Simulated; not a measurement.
**Single-point calculation, with input and output: CH2NSi**

System: CH2NSi, multiplicity 2.
Method: UHF-CCSD(T), frozen core/def2-TZVPP.

The geometry comes from this level: PBE0-D4/def2-TZVP.

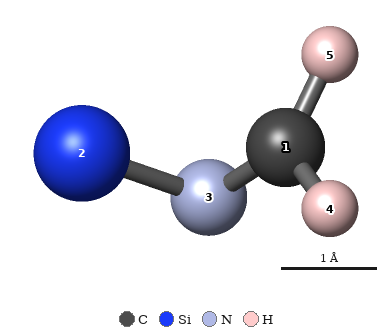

**Figure 1.** The structure as given in the input (ball-and-stick view, seen at a tilt; atoms are numbered from 1 in the order of the input).

## Input
```yaml
crystal:
  periodic: [false, false, false]
  atoms:
    - {symbol: C, position_ang: [0.359329, -0.922687, 0.601227]}
    - {symbol: Si, position_ang: [0.224420, 0.823060, -0.642811]}
    - {symbol: N, position_ang: [-0.317127, -0.733623, -0.567996]}
    - {symbol: H, position_ang: [-0.159937, -0.878020, 1.560530]}
    - {symbol: H, position_ang: [1.321264, -1.438862, 0.612887]}
basis:
  gaussian: {orbitals: def2-TZVPP}
magnetization: {spin_polarized: true, initial_magnetization: 1}
correlation: {method: ccsd_t}
scf: {omitted_lower_state_checks: [cluster_reference]}
```

Run on 2 threads of AMD EPYC, 23 GiB of memory available, shared host.

Launched with:
```bash
dft run in.yaml --threads 2 --pin off --events-out ev --progress --plain --max-ram 4352MiB
```

## Output
```
Functional definition: HF
  name "HF"
  cite "Fock, Z. Phys. 61, 126 (1930) doi:10.1007/BF01340294"
  parent pbe
  exchange = exact_x
  correlation = 0
these checks for a lower state are left out or cut short: cluster_reference
790 factors; integrals over basis functions are off by at most 8.7e-4 eV
mean field evaluation 1: about -10400.4978 eV, gradient 2.8e1 eV
mean field evaluation 2: about -10400.5033 eV, gradient 2.8e1 eV
mean field evaluation 4: about -10404.3119 eV, gradient 2.8e0 eV
mean field evaluation 8: about -10404.3861 eV, gradient 1.7e-1 eV
mean field evaluation 16: about -10404.3905 eV, gradient 2.5e-6 eV
mean field evaluation 32: about -10404.0923 eV, gradient 2.2e0 eV
mean field evaluation 64: about -10403.8151 eV, gradient 4.7e0 eV
mean field -10404.39049644 eV, -382.3542983950 hartree, gradient 2.5e-6 eV, S^2 0.796567; 8 other end points of the search recorded, 0 dependent functions left out
7 core orbitals not correlated: weight in the atoms' cores, before any rotation towards them, 1.000 or more for the frozen orbitals, at most 0.000 for the correlated occupied ones
reference -10404.39049644 eV, -382.3542983950 hartree; 8, 7 occupied and 117, 118 virtual orbitals, 790 factors
second order -12.39638497 eV of doubles, -0.00000000 eV of singles
cycle   1  -12.37935576 eV  change    1.7e-2 eV  update   1.1e-1
cycle   2  -12.79775809 eV  change   -4.2e-1 eV  update   4.0e-2
cycle   3  -12.92942161 eV  change   -1.3e-1 eV  update   2.7e-2
cycle   4  -12.92452706 eV  change    4.9e-3 eV  update   1.1e-2
cycle   5  -12.92777791 eV  change   -3.3e-3 eV  update   7.5e-3
cycle   6  -12.93001432 eV  change   -2.2e-3 eV  update   3.0e-3
cycle   7  -12.93041353 eV  change   -4.0e-4 eV  update   1.4e-3
cycle   8  -12.93111884 eV  change   -7.1e-4 eV  update   6.5e-4
cycle   9  -12.93113938 eV  change   -2.1e-5 eV  update   2.9e-4
cycle  10  -12.93101373 eV  change    1.3e-4 eV  update   1.2e-4
cycle  11  -12.93109350 eV  change   -8.0e-5 eV  update   6.5e-5
cycle  12  -12.93107747 eV  change    1.6e-5 eV  update   3.3e-5
cycle  13  -12.93110696 eV  change   -2.9e-5 eV  update   2.0e-5
cycle  14  -12.93109709 eV  change    9.9e-6 eV  update   9.7e-6
```

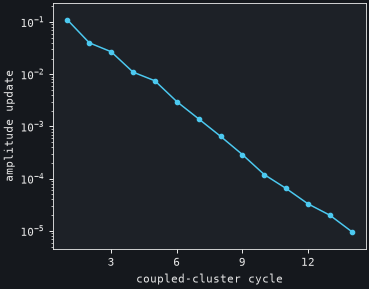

**Figure 2.** Convergence of the coupled-cluster equations: amplitude update against the coupled-cluster cycle. The residual falls at every step.

```
perturbative correction -0.71842993 eV, -0.0264018130 hartree
Total energy: -10418.04002346 eV, -382.8559092612 hartree
Checks for a lower state left out: cluster_reference
```

## Summary

```json
{"quantity": "outcome", "value": "converged"}
{"quantity": "total energy", "value": "−10418.0400 eV"}
{"quantity": "mean-field energy", "value": "−10404.3905 eV"}
{"quantity": "CCSD correlation", "value": "−12.9311 eV"}
{"quantity": "(T) correction", "value": "−0.7184 eV"}
{"quantity": "T1 diagnostic", "value": "0.027"}
{"quantity": "⟨S²⟩", "value": "0.797"}
{"quantity": "SCF solution under orbital rotations", "value": "stable"}
{"quantity": "wall time", "value": "24 s (CPU time 46 s)"}
{"quantity": "peak memory", "value": "1.4 GiB"}
```
